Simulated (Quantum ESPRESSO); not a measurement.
Consider SrO, space group Fm-3m.

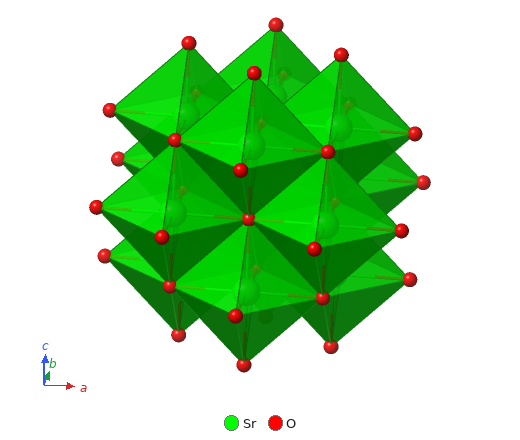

The structure (strontium green, oxygen red). Some periodic images of atoms are drawn too.

The structure is cubic, space group Fm-3m (No. 225). The conventional cell has a = 5.191 Å, b = 5.191 Å, c = 5.191 Å, α = 90.00°, β = 90.00°, γ = 90.00°. Nearest to Sr lie 6 O at 2.60 Å. O has 6 Sr at 2.60 Å nearest. Farther neighbours and most contacts between anions are not listed.

```xyz
2
Lattice="-2.5956 0.0000 2.5956 0.0000 2.5956 2.5956 -2.5956 2.5956 0.0000" Properties=species:S:1:pos:R:3 pbc="T T T"
Sr   -2.5956    2.5956    2.5956
O     0.0000    0.0000    0.0000
```

Method: DFT PBE, scalar-relativistic, plane waves, PseudoDojo norm-conserving pseudopotentials (Quantum ESPRESSO 7.5). Run with cutoff 92 Ry, 8×8×8 k-mesh, fixed occupations, response threshold 1.00e-18, field response on, q point (0, 0, 0).

The database entry behind the starting cell differs from later determinations by our own check (about 0.5 % short), so it need not match the best structure at ambient conditions.

Predict the Born charge (rows field, columns displacement), before the sum rule.

Neutrality makes the Born charges add up to zero. The most electronegative element, O, alone carries negative charge. Mean Born charge (rows field, columns displacement), before the sum rule: Sr1 2.44, O2 -2.44 e.

Born charge (rows field, columns displacement), before the sum rule (e), principal values of the symmetric part by kind of site:

| atom | atoms with these values | low | middle | high | mean |
| --- | --- | --- | --- | --- | --- |
| Sr1 | 1 | 2.44 | 2.44 | 2.44 | 2.44 |
| O2 | 1 | -2.44 | -2.44 | -2.44 | -2.44 |

In full for O2:

```
-2.44  0.00  0.00
 0.00 -2.44  0.00
 0.00  0.00 -2.44
```

Measured cost of this study's runs, whether or not they are used above (PBE, SrO, 2 atoms, k-mesh 8×8×8, cutoff 92 Ry), all on 4 MPI ranks of Arm Neoverse V1, shared host:

| program | run | wall time |
| --- | --- | --- |
| Quantum ESPRESSO's pw.x | SCF | 8.3 s |
| Quantum ESPRESSO's ph.x | phonons by linear response | 2.3 min |

Each time is that of one step. Some steps read the files of earlier runs, which need not all be listed here.

[Host names and launcher messages were left out of these logs when they were recorded.]

[Logs are printed without paths, hosts, clocks, repeated set-up lines and the standing remarks that a program may print on its own settings, such as how far it seeks lower states.]

[Hosts, paths, dates, database ids (printed as entryN), source tags and the programs' standing remarks are cut or masked in the printed files.]
